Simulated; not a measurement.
# Optical response of a layer of WI2O2, part 2 of 2

Aim: how much light one layer of WI2O2 absorbs, and at which energies.

DFT, PBE, plane-wave PAW, default files, scalar-relativistic, independent-particle optical response without local fields.

So far: Starting point; Relaxation.

### Step 3. Ground state and bands

First the ground state: is it a metal or has it a gap?

This step: DFT, PBE, plane-wave PAW, default files, scalar-relativistic, ground state.

The cell differs from the one that the last finished run ended in (c 34.490 → 20.440 Å).

input.yaml reads:

```yaml
crystal:
  lattice:
    - [3.8215308855, 0.0, 0.0]
    - [0.0, 3.8215889404, 0.0]
    - [0.0, 0.0, 20.44]
  atoms:
    - { symbol: W, position: [0.0, 0.0, 0.5] }
    - { symbol: I, position: [0.0, 0.0, 0.6330569368] }
    - { symbol: I, position: [0.0, 0.0, 0.3669430632] }
    - { symbol: O, position: [0.5, 0.0, 0.5] }
    - { symbol: O, position: [0.0, 0.5, 0.5] }
kpoints:
  mp_grid: { grid: [7, 7, 1] }
  band_path:
    path: [[0.5, 0.5, 0.0], [0.0, 0.0, 0.0], [0.0, 0.5, 0.0], [0.5, 0.5, 0.0]]
    npoints: 20
scf:
  occupations: { method: fermi_dirac, width: 0.05 }
  n_extra_bands: 9
hamiltonian:
  xc: pbe
  pseudopotentials: { kind: paw }
output:
  forces: true
  stress: true
  populations: true
  write_bands: true
```

The run is started by

```sh
> dft run input.yaml --threads 4 --pin off --max-ram 8192MiB --backend cpu --events-out ev --progress --plain --runs-dir out
```

Numbers of over 12 decimals in the logs are rounded to 6 here.

Output:

```text
Warning: 8 symmetry operations that the atoms keep within the bar at which the run's group was sought (crystal.symmetry.tolerance 1.0e-5, or twice it) were not taken beside the 8 unitary ones that the detection took (of a slab, those that keep its plane). If the more symmetric cell is meant, write the vectors of crystal.lattice to more decimals, or, with the positions in fractional coordinates, give it by lengths and [...]
[...]
Crystal: 5 atoms, lattice volume = 298.512 Å³
Basis set: ecut = 420 eV, 5829 PW (Γ), exchange–correlation on 54×54×288 points (8 copies of the dense FFT grid, shifted against one another)
Bands: 39, of which v1, the nominal top of the filled ones, is band 30 counted from 1 (29 counted from 0)
Symmetry: 8 space group operations
k-points: 16 of 49
[...]
SCF iter   1: F=—  HF=-26546.861283 eV  |F-HF|=—  |Δ(HF+E_count)|=         —  Δρ=3.87e-3  dr2=2.96e-1  ethr=1.77e-3  ⟨swp⟩=8.6  Hψ=2997  notcnv=0  defer=12
[...]
SCF iter  10: F=-26546.829627 eV  HF=-26546.829627 eV  |F-HF|=5.07e-9  |Δ(HF+E_count)|=   1.35e-8  Δρ=3.04e-6  dr2=1.31e-8  ethr=1.67e-10  ⟨swp⟩=15.3  Hψ=3179  notcnv=0
SCF 1 converged in 10 iterations: F = -26546.829627 eV  dr2 = 1.31e-8
[...]
NSCF: frozen V_eff on 61 k-points
SCF converged after 10 iterations
Free energy (F): -26546.829627 eV
[...]
Internal energy: -26546.823421 eV  (E = F + TS)
E sigma→0 (E₀):  -26546.826524 eV
Entropy (-TS):   -0.006206 eV (-1.241 meV/atom)
Fermi energy:    -0.185173 eV
[...]
--- Stress (GPa, compression-positive) ---
        0.000933       0.000000       0.000000
        0.000000      -0.000817       0.000000
        0.000000       0.000000      -0.000790
  P = ⅓ Tr σ = -0.0002 GPa (-0.002 kbar)
--- Band table (eV; the first three rows and the last of 16) ---
  k-point 0: bands = [... 26 lower, -1.8801, -1.8800, -0.7842, -0.5418, -0.5417, 0.4467, 0.4468, 2.1463, ... 5 higher]
  k-point 1: bands = [... 26 lower, -1.8466, -1.3119, -1.2022, -0.4992, 0.0310, 0.3444, 0.4862, 2.2706, ... 5 higher]
  k-point 2: bands = [... 26 lower, -2.2004, -1.7745, -1.7706, -0.3607, 0.5804, 1.3009, 1.3732, 2.4818, ... 5 higher]
  k-point 15: bands = [... 26 lower, -2.3137, -2.1747, -2.0202, -1.9936, 2.2938, 2.3199, 3.3630, 3.6854, ... 5 higher]
--- Löwdin populations: 5 sites ---
  site symbol       q [e]
     0      W     12.5808
     1      I     17.0597
     2      I     17.0597
     3      O      6.5648
     4      O      6.5648
  spilling = 0.002836 (of n_electrons = 60.000000)
```

Run time: 7.5 s. Hardware: 4 threads of Arm Neoverse V2, shared host; peak memory 0.8 GiB.

This step gave:

| Item | Value |
| --- | --- |
| free energy | -26546.8296 eV |
| Fermi energy | -0.1852 eV |
| electrons | 60 |
| symmetry operations | 8 |
| gap on the path | 0 eV |

There are states at the Fermi level within the smearing, so the occupations stay smeared and the carriers get a Drude term.

Electronic bands along the path, in eV, zero at the Fermi level; # counts the bands kept:

| point | #11 | #12 | #13 | #14 | #15 | #16 | #17 | #18 |
| --- | --- | --- | --- | --- | --- | --- | --- | --- |
| M | -2.06 | -2.06 | -1.92 | -1.73 | 2.64 | 2.64 | 3.61 | 4.08 |
| Γ | -1.70 | -1.70 | -0.60 | -0.36 | -0.36 | 0.63 | 0.63 | 2.33 |
| X | -2.50 | -1.70 | -1.51 | -0.04 | 0.86 | 2.59 | 2.67 | 2.88 |
| M | -2.06 | -2.06 | -1.92 | -1.73 | 2.64 | 2.64 | 3.61 | 4.08 |

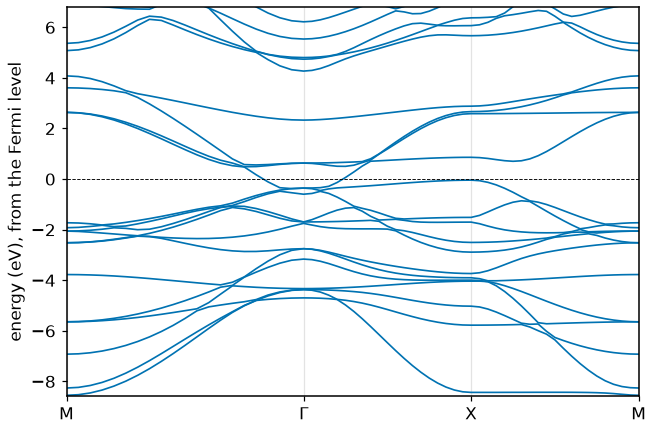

Electronic bands along the path.

### Step 4. Spectrum

With the density converged, the vertical transitions are summed over the zone.

This step: DFT, PBE, plane-wave PAW, default files, scalar-relativistic, independent-particle optical response without local fields.

input.yaml, the sections that differ from step 3:

```yaml
kpoints:
  mp_grid: { grid: [9, 9, 1] }
scf:
  occupations: { method: fermi_dirac, width: 0.1 }
output:
  optics:
    e_range: [0, 20]
    de: 0.05
    sigma: 0.05
    drude_damping: 0.05
    nscf_kmesh: { grid: [14, 14, 1] }
    bands: { spectra_wanted_up_to: 20 }
# crystal, hamiltonian: as in step 3
```

Output:

```text
[...]
Crystal: 5 atoms, lattice volume = 298.512 Å³
Basis set: ecut = 420 eV, 5829 PW (Γ)
Bands: 36, of which v1, the nominal top of the filled ones, is band 30 counted from 1 (29 counted from 0)
Symmetry: 8 space group operations
k-points: 25 of 81
[...]
SCF iter   1: F=—  HF=-26546.870930 eV  |F-HF|=—  |Δ(HF+E_count)|=         —  Δρ=3.76e-3  dr2=2.76e-1  ethr=1.77e-3  ⟨swp⟩=8.1  Hψ=4065  notcnv=0
[...]
SCF iter  12: F=-26546.845846 eV  HF=-26546.845846 eV  |F-HF|=7.28e-12  |Δ(HF+E_count)|=    0.00e0  Δρ=2.52e-8  dr2=1.65e-12  ethr=1.00e-12  ⟨swp⟩=4.9  Hψ=2523  notcnv=0
SCF 1 converged in 12 iterations: F = -26546.845846 eV  dr2 = 1.65e-12
[...]
WARN: output.optics: on 1 of the rows wanted, those up to 20.000 eV, the energy-loss function is not bounded in the bands left out, and is left empty along some axis. In full: what the bands over the 144 summed would add to eps1, eps2 and the energy-loss function is held between a lower and an upper bound (7 Lanczos steps). eps1, eps2 and their loss function (loss_summed_bands) are given on every row as the summed ba [...]
SCF converged after 12 iterations
Free energy (F): -26546.845846 eV
[...]
Internal energy: -26546.817546 eV  (E = F + TS)
E sigma→0 (E₀):  -26546.831696 eV
Entropy (-TS):   -0.028300 eV (-5.660 meV/atom)
Fermi energy:    -0.196688 eV
[...]
--- Band table (eV; the first three rows and the last of 25) ---
  k-point 0: bands = [... 26 lower, -1.8590, -1.8590, -0.7181, -0.5547, -0.5546, 0.4560, 0.4561, 2.1616, ... 2 higher]
  k-point 1: bands = [... 26 lower, -1.8379, -1.3652, -0.9835, -0.5346, -0.1766, 0.3357, 0.4800, 2.2447, ... 2 higher]
  k-point 2: bands = [... 26 lower, -1.8445, -1.7840, -1.5144, -0.4384, 0.5433, 0.8162, 0.8427, 2.4003, ... 2 higher]
  k-point 24: bands = [... 26 lower, -2.2997, -2.2089, -2.0570, -1.9096, 2.3987, 2.4153, 3.3986, 3.8312, ... 2 higher]
```

Elapsed: 2.9 min, on 4 threads; peak memory 2.5 GiB.

This step gave:

| Property | Result |
| --- | --- |
| strongest absorbance peak | 1.664 eV |
| peak absorbance | 34.18 % |
| bands summed | 144 |
| spectra valid up to | 29.05 eV |
| program's estimate of the k-sum error in Im epsilon | 0.5 % |
| electrons in the f-sum | 46.36 |

The absorbance of the free sheet, E ∥ x or y has structure finer than the step of the table below, so its rows give means over 1 eV, whole bins alone (the curve runs from 0.3 to 20 eV). Peaks (eV: height): 1.6: 33.6, 5.5: 7.23, 8.0: 18.7, 10.0: 21.5, 12.9: 16.7.

Absorbance of the free sheet, E ∥ x or y against photon energy; means over each step:

| photon energy (eV) | absorbance of the free sheet, E ∥ x or y (%) |
| --- | --- |
| 1 | 0.195 |
| 2 | 12.2 |
| 3 | 3.34 |
| 4 | 3.29 |
| 5 | 4.92 |
| 6 | 3.69 |
| 7 | 6.24 |
| 8 | 13.6 |
| 9 | 15.1 |
| 10 | 16.6 |
| 11 | 13.5 |
| 12 | 11.2 |
| 13 | 12.6 |
| 14 | 8.52 |
| 15 | 6.82 |
| 16 | 5.97 |
| 17 | 5.69 |
| 18 | 5.11 |
| 19 | 4.43 |

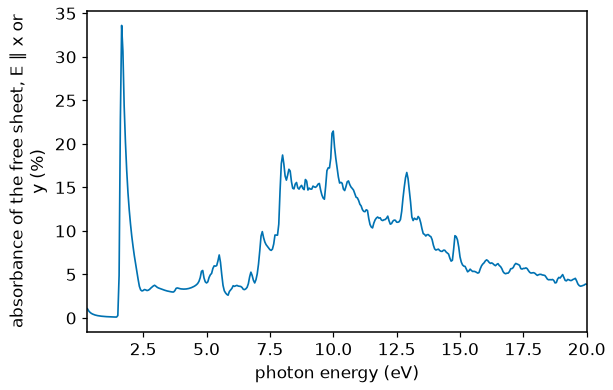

Absorbance of the free sheet, E ∥ x or y, plotted against photon energy.

The Im polarisability per area, E ∥ x or y has structure finer than the step of the table below, so its rows give means over 1 eV, whole bins alone (the curve runs from 0.3 to 20 eV). Peaks (eV: height): 1.6: 52.3.

Im polarisability per area, E ∥ x or y against photon energy; means over each step:

| photon energy (eV) | Im polarisability per area, E ∥ x or y (Å) |
| --- | --- |
| 1 | 0.386 |
| 2 | 13.8 |
| 3 | 1.83 |
| 4 | 1.34 |
| 5 | 1.62 |
| 6 | 1.01 |
| 7 | 1.50 |
| 8 | 3.14 |
| 9 | 3.14 |
| 10 | 3.17 |
| 11 | 2.25 |
| 12 | 1.66 |
| 13 | 1.77 |
| 14 | 1.05 |
| 15 | 0.773 |
| 16 | 0.625 |
| 17 | 0.559 |
| 18 | 0.472 |
| 19 | 0.384 |

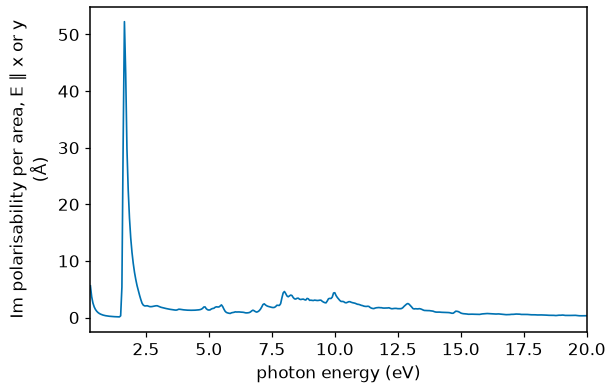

Im polarisability per area, E ∥ x or y, plotted against photon energy.

Table of Re polarisability per area, E ∥ x or y by photon energy:

| photon energy (eV) | Re polarisability per area, E ∥ x or y (Å) |
| --- | --- |
| 2 | -9.49 |
| 4 | 0.462 |
| 6 | 1.19 |
| 8 | 2.15 |
| 10 | -0.586 |
| 12 | -0.820 |
| 14 | -1.26 |
| 16 | -0.735 |
| 18 | -0.705 |
| 20 | -0.520 |

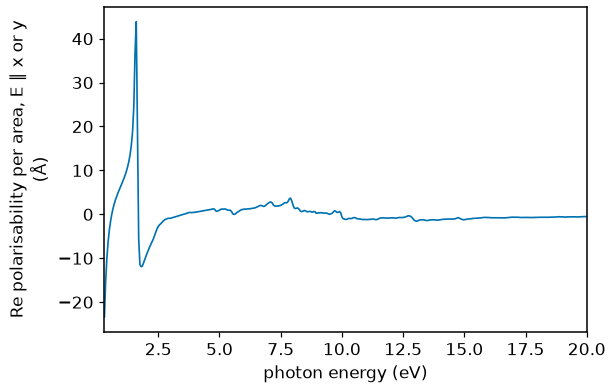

Re polarisability per area, E ∥ x or y against photon energy.

### Step 5. Summary of results

```yaml
gap_on_the_path: 0 eV
strongest_absorbance_peak: 1.66 eV
peak_absorbance: 34.2 %
```

In words: At this level (PBE, independent particles) the WI2O2 sheet is metallic or nearly so and absorbs 5.3 % of green light at normal incidence. In the base run the highest peak of the absorbance, the carriers’ rise at the lowest energies apart, is 34.2 % of normally incident light, at 1.66 eV (E ∥ x, up to 20 eV). The carriers' damping of 0.05 eV is typed, not computed; it shapes the response at the lowest energies. The run has no spin polarisation; magnetic order or correlation, untested here, could change the spectrum. Spin-orbit coupling is left out although heavy atoms are present. In the base run the cell is 20.4 Å high, and the in-plane polarisability is (ε − 1) times that height over 4π; a run in another cell uses its own height. The Fermi-Dirac width of 0.1 eV acts as an electron temperature of 1200 K in the carriers' term.

[Logs are printed without paths, hosts, clocks, repeated set-up lines and the standing remarks that a program may print on its own settings, such as how far it seeks lower states.]

[Hosts, paths, dates, database ids (printed as entryN), source tags and the programs' standing remarks are cut or masked in the printed files.]
